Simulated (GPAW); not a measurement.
**InP: what the settings do to the optical spectrum**

How far do the settings move the optical read-outs of InP? The cell comes from an older database entry, whose edges can differ from later determinations, mostly by under a per cent.

Main program and level: GPAW 26.7.0; DFT, PBE, plane-wave PAW (GPAW data sets), scalar-relativistic, RPA, optical limit.

The database entry behind the starting cell differs from later determinations by our own check (0.1 to 0.3 % short, probably kX units), so it need not match the best structure at ambient conditions.

### 1. The starting structure

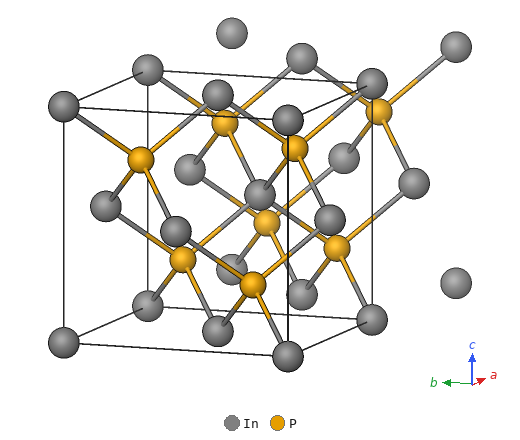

The cell as given, from a free direction (indium grey, phosphorus orange). 2×1×1 cells are drawn. This picture shows the conventional cell, with its axes. Bonds to atoms that aren't drawn are left out. Some periodic images of atoms are drawn too.

Structure file:

```cif
data_structure
_symmetry_space_group_name_H-M 'P 1'
_symmetry_Int_Tables_number 1
_cell_length_a 4.1444
_cell_length_b 4.1444
_cell_length_c 4.1444
_cell_angle_alpha 60.000
_cell_angle_beta 60.000
_cell_angle_gamma 60.000
_cell_volume 50.33
loop_
_atom_site_label
_atom_site_type_symbol
_atom_site_fract_x
_atom_site_fract_y
_atom_site_fract_z
_atom_site_occupancy
In1 In 0.00000 0.00000 0.00000 1
P2 P 0.75000 0.75000 0.75000 1
```

### 2. Dielectric function, RPA

Local fields let the induced charge screen the field inside the cell, which as a rule lowers ε, most along directions where the density is uneven.

df.py reads:

```python
from gpaw.response.df import DielectricFunction

df = DielectricFunction('full.gpw', frequencies={'type': 'nonlinear', 'domega0': 0.03, 'omega2': 8},
                        ecut=50,
                        eta=0.15,
                        nbands=34,
                        txt='df.txt')
for direction in ['x']:
    df.get_dielectric_function(xc='RPA', direction=direction, filename=f'df_{direction}.csv')
```

Started as:

```console
$ OMP_NUM_THREADS=1 python df.py
```

What it wrote:

```text
Using integrator: PointIntegrator
NonLinearFrequencyDescriptor(from 0.000 to 48.709 eV, 462 points)
Nonperiodic BCs:  [False False False]
Using integrator: PointIntegrator
NonLinearFrequencyDescriptor(from 0.000 to 48.709 eV, 462 points)
Nonperiodic BCs:  [False False False]

Calculating chi0 body with:
    Ground state adapter containing:
    Number of spins: 1
    Number of kpoints: 1000
    Number of irreducible kpoints: 47
    Number of completely occupied states: 9
    Number of partially occupied states: 9

    Linear response parametrization:
    q_c: [0.0, 0.0, 0.0]
[...]
Calculating chi0 optical extensions with:
    Ground state adapter containing:
    Number of spins: 1
    Number of kpoints: 1000
    Number of irreducible kpoints: 47
    Number of completely occupied states: 9
    Number of partially occupied states: 9

    Linear response parametrization:
    Number of frequency points: 462
    Planewave cutoff: 50.0
    Number of bands: 34
    Number of planewaves: 51
    Broadening (eta): 0.15
Integrating chi0 head and wings.

Symmetries of q_c:
    Direct symmetries (Uq -> q): 24
    Indirect symmetries (TUq -> q): 24
In total 48 allowed symmetries.

47 groups of equivalent kpoints. 95.3% reduction.

Integral kind: spectral function wings
```

Wall time 7.3 s (1 thread of Arm Neoverse V2, shared host); peak memory 0.3 GiB.

Numbers from this step:

```
electronic dielectric constant ε∞, mean over x, y and z (by symmetry where fewer were run) : 11.86
main peak of Im epsilon, first axis                                                        : 4.244 eV
```

The Im ε, E ∥ x has structure finer than the step of the table below, so its rows give means over 1 eV, whole bins alone (the curve runs from 0 to 14.0 eV). Peaks (eV: height): 0.7: 4.70, 4.2: 20.2, 5.1: 14.1.

Values under the direct gap are tails of Lorentzian lines. Table of Im ε, E ∥ x by photon energy; means over each step:

| photon energy (eV) | Im ε, E ∥ x |
| --- | --- |
| 1 | 2.28 |
| 2 | 5.39 |
| 3 | 8.32 |
| 4 | 12.8 |
| 5 | 10.4 |
| 6 | 6.50 |
| 7 | 4.15 |
| 8 | 2.60 |
| 9 | 1.82 |
| 10 | 1.32 |
| 11 | 0.888 |
| 12 | 0.612 |
| 13 | 0.526 |

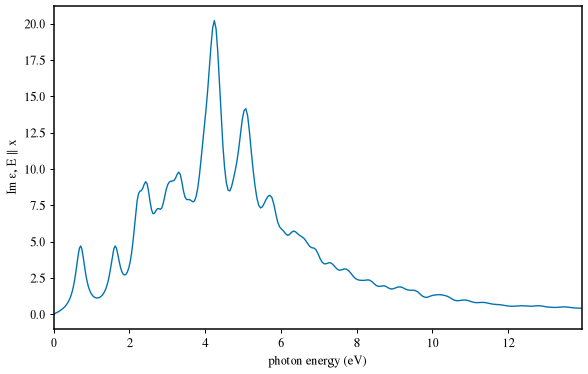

Im ε, E ∥ x against photon energy.

### 3. Scissors of 0.4 eV

The gap is opened by hand; the transitions move up and the static response falls.

Edit df.py of step 2 so:

```diff
@@ -6,2 +6,3 @@
                         nbands=34,
+                        eshift=0.4,
                         txt='df.txt')
```

Started as:

```console
$ OMP_NUM_THREADS=1 python df.py
```

What it wrote:

```text
Using integrator: PointIntegrator
NonLinearFrequencyDescriptor(from 0.000 to 48.709 eV, 462 points)
Nonperiodic BCs:  [False False False]
Using integrator: PointIntegrator
NonLinearFrequencyDescriptor(from 0.000 to 48.709 eV, 462 points)
Nonperiodic BCs:  [False False False]

Calculating chi0 body with:
    Ground state adapter containing:
    Number of spins: 1
    Number of kpoints: 1000
    Number of irreducible kpoints: 47
    Number of completely occupied states: 9
    Number of partially occupied states: 9

    Linear response parametrization:
    q_c: [0.0, 0.0, 0.0]
[...]
Calculating chi0 optical extensions with:
    Ground state adapter containing:
    Number of spins: 1
    Number of kpoints: 1000
    Number of irreducible kpoints: 47
    Number of completely occupied states: 9
    Number of partially occupied states: 9

    Linear response parametrization:
    Number of frequency points: 462
    Planewave cutoff: 50.0
    Number of bands: 34
    Number of planewaves: 51
    Broadening (eta): 0.15
Integrating chi0 head and wings.

Symmetries of q_c:
    Direct symmetries (Uq -> q): 24
    Indirect symmetries (TUq -> q): 24
In total 48 allowed symmetries.

47 groups of equivalent kpoints. 95.3% reduction.

Integral kind: spectral function wings
```

Wall time 7.2 s (1 thread); peak memory 0.3 GiB.

Numbers from this step:

```
electronic dielectric constant ε∞, mean over x, y and z (by symmetry where fewer were run) : 10.34
main peak of Im epsilon, first axis                                                        : 4.645 eV
```

The Im ε has structure finer than the step of the table below, so its rows give means over 0.5 eV, whole bins alone (the curve runs from 0 to 14.0 eV). Peaks (eV: height): base run 0.72: 4.70, 4.24: 20.2, 5.08: 14.1; scissors of 0.4 eV 1.11: 4.80, 4.65: 20.2, 5.47: 14.2.

The runs together. Im ε against photon energy; means over each step:

| photon energy (eV) | base run | scissors of 0.4 eV |
| --- | --- | --- |
| 0.5 | 2.15 | 0.362 |
| 1.0 | 1.90 | 2.86 |
| 1.5 | 2.98 | 1.50 |
| 2.0 | 4.38 | 3.35 |
| 2.5 | 8.04 | 5.50 |
| 3.0 | 8.45 | 7.84 |
| 3.5 | 8.45 | 8.95 |
| 4.0 | 13.8 | 8.29 |
| 4.5 | 12.5 | 15.9 |
| 5.0 | 12.1 | 10.7 |
| 5.5 | 8.09 | 12.0 |
| 6.0 | 6.26 | 7.79 |
| 6.5 | 5.37 | 5.89 |
| 7.0 | 4.05 | 5.19 |
| 7.5 | 3.23 | 3.86 |
| 8.0 | 2.55 | 3.14 |
| 8.5 | 2.10 | 2.44 |
| 9.0 | 1.83 | 2.02 |
| 9.5 | 1.59 | 1.81 |
| 10.0 | 1.27 | 1.49 |
| 10.5 | 1.11 | 1.31 |
| 11.0 | 0.891 | 1.05 |
| 11.5 | 0.746 | 0.869 |
| 12.0 | 0.588 | 0.721 |
| 12.5 | 0.570 | 0.580 |
| 13.0 | 0.524 | 0.577 |
| 13.5 | 0.481 | 0.509 |

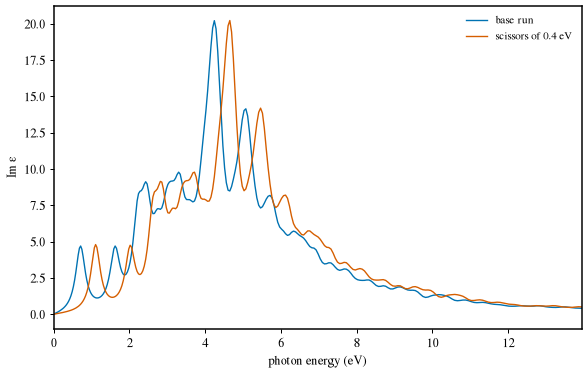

Im ε against photon energy.

ε∞ goes from 11.9 to 10.3 and the main peak goes from 4.24 to 4.64 eV, at about the same cost.

### 4. Scissors of 0.8 eV

Edit df.py of step 3 so:

```diff
@@ -6,3 +6,3 @@
                         nbands=34,
-                        eshift=0.4,
+                        eshift=0.8,
                         txt='df.txt')
```

Started as:

```console
$ OMP_NUM_THREADS=1 python df.py
```

What it wrote:

```text
Using integrator: PointIntegrator
NonLinearFrequencyDescriptor(from 0.000 to 48.709 eV, 462 points)
Nonperiodic BCs:  [False False False]
Using integrator: PointIntegrator
NonLinearFrequencyDescriptor(from 0.000 to 48.709 eV, 462 points)
Nonperiodic BCs:  [False False False]

Calculating chi0 body with:
    Ground state adapter containing:
    Number of spins: 1
    Number of kpoints: 1000
    Number of irreducible kpoints: 47
    Number of completely occupied states: 9
    Number of partially occupied states: 9

    Linear response parametrization:
    q_c: [0.0, 0.0, 0.0]
[...]
Calculating chi0 optical extensions with:
    Ground state adapter containing:
    Number of spins: 1
    Number of kpoints: 1000
    Number of irreducible kpoints: 47
    Number of completely occupied states: 9
    Number of partially occupied states: 9

    Linear response parametrization:
    Number of frequency points: 462
    Planewave cutoff: 50.0
    Number of bands: 34
    Number of planewaves: 51
    Broadening (eta): 0.15
Integrating chi0 head and wings.

Symmetries of q_c:
    Direct symmetries (Uq -> q): 24
    Indirect symmetries (TUq -> q): 24
In total 48 allowed symmetries.

47 groups of equivalent kpoints. 95.3% reduction.

Integral kind: spectral function wings
```

Wall time 7.2 s (1 thread); peak memory 0.3 GiB.

This step gave:

| Quantity | Value |
| --- | --- |
| electronic dielectric constant ε∞, mean over x, y and z (by symmetry where fewer were run) | 9.319 |
| main peak of Im epsilon, first axis | 5.044 eV |

The Im ε has structure finer than the step of the table below, so its rows give means over 0.5 eV, whole bins alone (the curve runs from 0 to 14.0 eV). Peaks (eV: height): base run 0.72: 4.70, 4.24: 20.2, 5.08: 14.1; scissors of 0.8 eV 1.52: 4.77, 5.03: 20.2, 5.87: 14.2.

The runs together. The Im ε by photon energy; means over each step:

| photon energy (eV) | base run | scissors of 0.8 eV |
| --- | --- | --- |
| 0.5 | 2.15 | 0.145 |
| 1.0 | 1.90 | 0.591 |
| 1.5 | 2.98 | 3.12 |
| 2.0 | 4.38 | 1.48 |
| 2.5 | 8.04 | 3.53 |
| 3.0 | 8.45 | 6.76 |
| 3.5 | 8.45 | 7.61 |
| 4.0 | 13.8 | 9.22 |
| 4.5 | 12.5 | 8.69 |
| 5.0 | 12.1 | 16.7 |
| 5.5 | 8.09 | 10.1 |
| 6.0 | 6.26 | 11.3 |
| 6.5 | 5.37 | 7.59 |
| 7.0 | 4.05 | 5.72 |
| 7.5 | 3.23 | 4.99 |
| 8.0 | 2.55 | 3.65 |
| 8.5 | 2.10 | 3.02 |
| 9.0 | 1.83 | 2.38 |
| 9.5 | 1.59 | 1.94 |
| 10.0 | 1.27 | 1.81 |
| 10.5 | 1.11 | 1.41 |
| 11.0 | 0.891 | 1.32 |
| 11.5 | 0.746 | 1.00 |
| 12.0 | 0.588 | 0.845 |
| 12.5 | 0.570 | 0.689 |
| 13.0 | 0.524 | 0.581 |
| 13.5 | 0.481 | 0.578 |

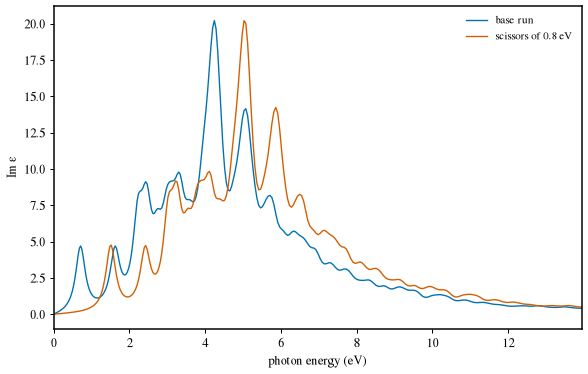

Im ε, plotted against photon energy.

ε∞ goes from 11.9 to 9.32 and the main peak goes from 4.24 to 5.04 eV, at about the same cost.

### 5. Scissors of 1.2 eV

Edit df.py of step 4 so:

```diff
@@ -6,3 +6,3 @@
                         nbands=34,
-                        eshift=0.8,
+                        eshift=1.2,
                         txt='df.txt')
```

Started as:

```console
$ OMP_NUM_THREADS=1 python df.py
```

What it wrote:

```text
Using integrator: PointIntegrator
NonLinearFrequencyDescriptor(from 0.000 to 48.709 eV, 462 points)
Nonperiodic BCs:  [False False False]
Using integrator: PointIntegrator
NonLinearFrequencyDescriptor(from 0.000 to 48.709 eV, 462 points)
Nonperiodic BCs:  [False False False]

Calculating chi0 body with:
    Ground state adapter containing:
    Number of spins: 1
    Number of kpoints: 1000
    Number of irreducible kpoints: 47
    Number of completely occupied states: 9
    Number of partially occupied states: 9

    Linear response parametrization:
    q_c: [0.0, 0.0, 0.0]
[...]
Calculating chi0 optical extensions with:
    Ground state adapter containing:
    Number of spins: 1
    Number of kpoints: 1000
    Number of irreducible kpoints: 47
    Number of completely occupied states: 9
    Number of partially occupied states: 9

    Linear response parametrization:
    Number of frequency points: 462
    Planewave cutoff: 50.0
    Number of bands: 34
    Number of planewaves: 51
    Broadening (eta): 0.15
Integrating chi0 head and wings.

Symmetries of q_c:
    Direct symmetries (Uq -> q): 24
    Indirect symmetries (TUq -> q): 24
In total 48 allowed symmetries.

47 groups of equivalent kpoints. 95.3% reduction.

Integral kind: spectral function wings
```

Elapsed: 7.2 s, on 1 thread; peak memory 0.3 GiB.

Numbers from this step:

| Quantity | Value |
| --- | --- |
| electronic dielectric constant ε∞, mean over x, y and z (by symmetry where fewer were run) | 8.555 |
| main peak of Im epsilon, first axis | 5.446 eV |

The Im ε has structure finer than the step of the table below, so its rows give means over 1 eV, whole bins alone (the curve runs from 0 to 14.0 eV). Peaks (eV: height): base run 0.7: 4.70, 4.2: 20.2, 5.1: 14.1; scissors of 1.2 eV 1.9: 4.84, 5.5: 20.2, 6.3: 14.2.

The runs together. Table of Im ε by photon energy; means over each step:

| photon energy (eV) | base run | scissors of 1.2 eV |
| --- | --- | --- |
| 1 | 2.28 | 0.265 |
| 2 | 5.39 | 2.19 |
| 3 | 8.32 | 4.10 |
| 4 | 12.8 | 8.38 |
| 5 | 10.4 | 11.7 |
| 6 | 6.50 | 11.9 |
| 7 | 4.15 | 7.04 |
| 8 | 2.60 | 4.68 |
| 9 | 1.82 | 2.89 |
| 10 | 1.32 | 1.98 |
| 11 | 0.888 | 1.44 |
| 12 | 0.612 | 1.00 |
| 13 | 0.526 | 0.675 |

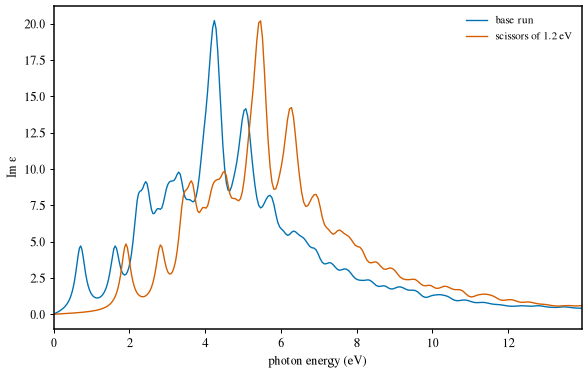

Im ε, plotted against photon energy.

ε∞ goes from 11.9 to 8.55 and the main peak goes from 4.24 to 5.45 eV, at about the same cost.

### 6. Scissors of 1.6 eV

A scissors shift moves all empty bands up rigidly, as a cheap stand-in for the quasiparticle correction.

Edit df.py of step 5 so:

```diff
@@ -6,3 +6,3 @@
                         nbands=34,
-                        eshift=1.2,
+                        eshift=1.6,
                         txt='df.txt')
```

Started as:

```console
$ OMP_NUM_THREADS=1 python df.py
```

What it wrote:

```text
Using integrator: PointIntegrator
NonLinearFrequencyDescriptor(from 0.000 to 48.709 eV, 462 points)
Nonperiodic BCs:  [False False False]
Using integrator: PointIntegrator
NonLinearFrequencyDescriptor(from 0.000 to 48.709 eV, 462 points)
Nonperiodic BCs:  [False False False]

Calculating chi0 body with:
    Ground state adapter containing:
    Number of spins: 1
    Number of kpoints: 1000
    Number of irreducible kpoints: 47
    Number of completely occupied states: 9
    Number of partially occupied states: 9

    Linear response parametrization:
    q_c: [0.0, 0.0, 0.0]
[...]
Calculating chi0 optical extensions with:
    Ground state adapter containing:
    Number of spins: 1
    Number of kpoints: 1000
    Number of irreducible kpoints: 47
    Number of completely occupied states: 9
    Number of partially occupied states: 9

    Linear response parametrization:
    Number of frequency points: 462
    Planewave cutoff: 50.0
    Number of bands: 34
    Number of planewaves: 51
    Broadening (eta): 0.15
Integrating chi0 head and wings.

Symmetries of q_c:
    Direct symmetries (Uq -> q): 24
    Indirect symmetries (TUq -> q): 24
In total 48 allowed symmetries.

47 groups of equivalent kpoints. 95.3% reduction.

Integral kind: spectral function wings
```

Elapsed: 7.3 s, on 1 thread; peak memory 0.3 GiB.

Read-outs, printed or worked out from the files:

- electronic dielectric constant ε∞, mean over x, y and z (by symmetry where fewer were run): 7.947
- main peak of Im epsilon, first axis: 5.846 eV

The Im ε has structure finer than the step of the table below, so its rows give means over 1 eV, whole bins alone (the curve runs from 0 to 14.0 eV). Peaks (eV: height): base run 0.7: 4.70, 4.2: 20.2, 5.1: 14.1; scissors of 1.6 eV 2.3: 4.81, 5.9: 20.2, 6.7: 14.3.

The runs together. Table of Im ε by photon energy; means over each step:

| photon energy (eV) | base run | scissors of 1.6 eV |
| --- | --- | --- |
| 1 | 2.28 | 0.138 |
| 2 | 5.39 | 1.81 |
| 3 | 8.32 | 2.49 |
| 4 | 12.8 | 6.95 |
| 5 | 10.4 | 8.82 |
| 6 | 6.50 | 13.4 |
| 7 | 4.15 | 9.79 |
| 8 | 2.60 | 5.50 |
| 9 | 1.82 | 3.47 |
| 10 | 1.32 | 2.23 |
| 11 | 0.888 | 1.66 |
| 12 | 0.612 | 1.20 |
| 13 | 0.526 | 0.798 |

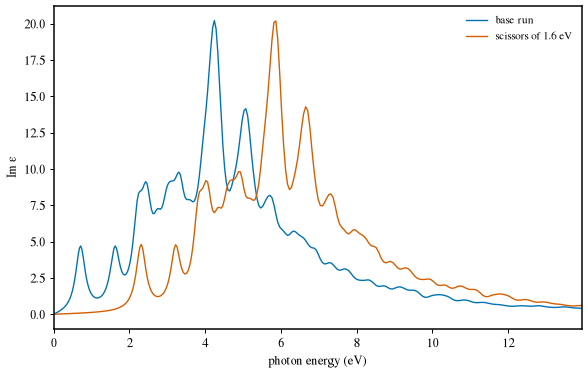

Im ε, plotted against photon energy.

ε∞ goes from 11.9 to 7.95 and the main peak goes from 4.24 to 5.85 eV, at about the same cost.

### 7. Scissors of 2 eV

Edit df.py of step 6 so:

```diff
@@ -6,3 +6,3 @@
                         nbands=34,
-                        eshift=1.6,
+                        eshift=2.0,
                         txt='df.txt')
```

Started as:

```console
$ OMP_NUM_THREADS=1 python df.py
```

What it wrote:

```text
Using integrator: PointIntegrator
NonLinearFrequencyDescriptor(from 0.000 to 48.709 eV, 462 points)
Nonperiodic BCs:  [False False False]
Using integrator: PointIntegrator
NonLinearFrequencyDescriptor(from 0.000 to 48.709 eV, 462 points)
Nonperiodic BCs:  [False False False]

Calculating chi0 body with:
    Ground state adapter containing:
    Number of spins: 1
    Number of kpoints: 1000
    Number of irreducible kpoints: 47
    Number of completely occupied states: 9
    Number of partially occupied states: 9

    Linear response parametrization:
    q_c: [0.0, 0.0, 0.0]
[...]
Calculating chi0 optical extensions with:
    Ground state adapter containing:
    Number of spins: 1
    Number of kpoints: 1000
    Number of irreducible kpoints: 47
    Number of completely occupied states: 9
    Number of partially occupied states: 9

    Linear response parametrization:
    Number of frequency points: 462
    Planewave cutoff: 50.0
    Number of bands: 34
    Number of planewaves: 51
    Broadening (eta): 0.15
Integrating chi0 head and wings.

Symmetries of q_c:
    Direct symmetries (Uq -> q): 24
    Indirect symmetries (TUq -> q): 24
In total 48 allowed symmetries.

47 groups of equivalent kpoints. 95.3% reduction.

Integral kind: spectral function wings
```

Wall time 7.3 s (1 thread); peak memory 0.3 GiB.

This step gave:

- electronic dielectric constant ε∞, mean over x, y and z (by symmetry where fewer were run): 7.447
- main peak of Im epsilon, first axis: 6.244 eV

The Im ε has structure finer than the step of the table below, so its rows give means over 1 eV, whole bins alone (the curve runs from 0 to 14.0 eV). Peaks (eV: height): base run 0.7: 4.70, 4.2: 20.2, 5.1: 14.1; scissors of 2 eV 2.7: 4.80, 6.2: 20.3, 7.0: 14.3.

The runs together. The Im ε by photon energy; means over each step:

| photon energy (eV) | base run | scissors of 2 eV |
| --- | --- | --- |
| 1 | 2.28 | 0.0906 |
| 2 | 5.39 | 0.505 |
| 3 | 8.32 | 2.40 |
| 4 | 12.8 | 5.48 |
| 5 | 10.4 | 8.43 |
| 6 | 6.50 | 13.0 |
| 7 | 4.15 | 10.6 |
| 8 | 2.60 | 6.62 |
| 9 | 1.82 | 4.26 |
| 10 | 1.32 | 2.69 |
| 11 | 0.888 | 1.89 |
| 12 | 0.612 | 1.37 |
| 13 | 0.526 | 0.928 |

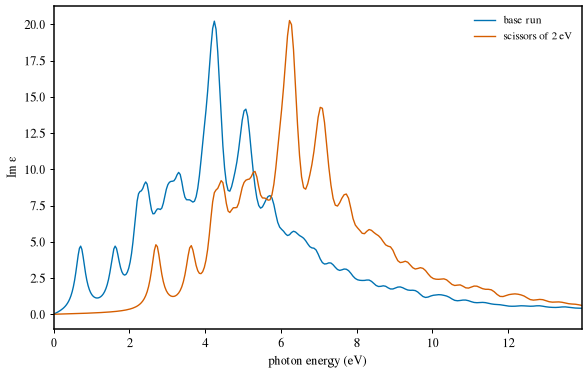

Im ε, plotted against photon energy.

ε∞ goes from 11.9 to 7.45 and the main peak goes from 4.24 to 6.24 eV, at about the same cost.

### 8. Runs side by side

Times are for 1 thread of Arm Neoverse V2, shared host. The series side by side:

| no. | run | electronic dielectric constant ε∞, mean over x, y and z (by symmetry where fewer were run) | main peak of Im epsilon, first axis (eV) | time | memory (GiB) |
| --- | --- | --- | --- | --- | --- |
| 1 | dielectric function, RPA | 11.86 | 4.244 | 7.3 s | 0.3 |
| 2 | scissors of 0.4 eV | 10.34 | 4.645 | 7.2 s | 0.3 |
| 3 | scissors of 0.8 eV | 9.319 | 5.044 | 7.2 s | 0.3 |
| 4 | scissors of 1.2 eV | 8.555 | 5.446 | 7.2 s | 0.3 |
| 5 | scissors of 1.6 eV | 7.947 | 5.846 | 7.3 s | 0.3 |
| 6 | scissors of 2 eV | 7.447 | 6.244 | 7.3 s | 0.3 |

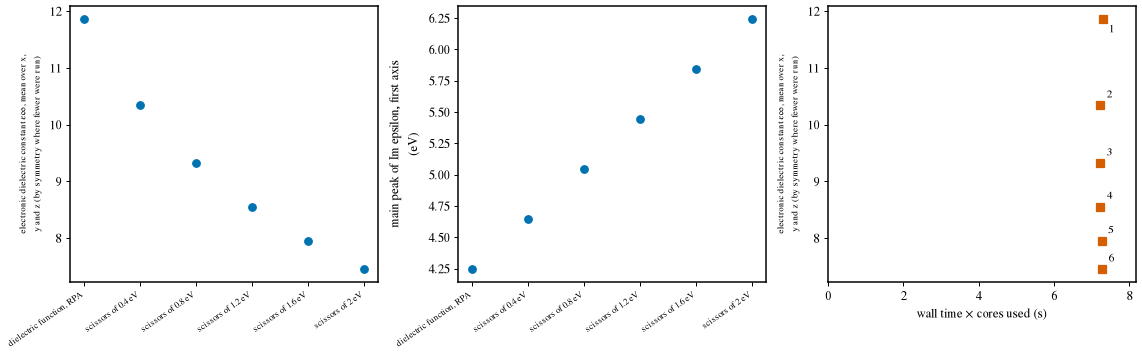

The series as plots; the last panel sets the first result against cost, with the runs numbered as in the table.

### 9. Summary of results

| Property | Result |
| --- | --- |
| electronic dielectric constant ε∞, mean over x, y and z (by symmetry where fewer were run) (RPA) | 11.9 |
| main peak of Im epsilon, first axis | 4.24 eV |

What this shows: ε∞ moves most in “scissors of 2 eV” (-37 %), “scissors of 1.6 eV” (-33 %) and “scissors of 1.2 eV” (-28 %). Local fields change the static value along x from 12.93 to 11.86 (-8 %). Across the runs of step 8 the electronic dielectric constant ε∞, mean over x, y and z (by symmetry where fewer were run) runs from 7.45 (scissors of 2 eV) to 11.9 (dielectric function, RPA). Excitons and phonon-assisted transitions are missing; PBE gaps are as a rule too small, which pulls the onset down and ε∞ up. Spin-orbit coupling is left out although heavy atoms are present. The sum runs over mesh points, so small or evenly spaced maxima can still be ripples of the mesh.

[Machine, clock and banner lines and Python warnings are left out of the logs.]

[Logs are printed without paths, hosts, clocks, repeated set-up lines and the standing remarks that a program may print on its own settings, such as how far it seeks lower states.]

[Hosts, paths, dates, database ids (printed as entryN), source tags and the programs' standing remarks are cut or masked in the printed files.]
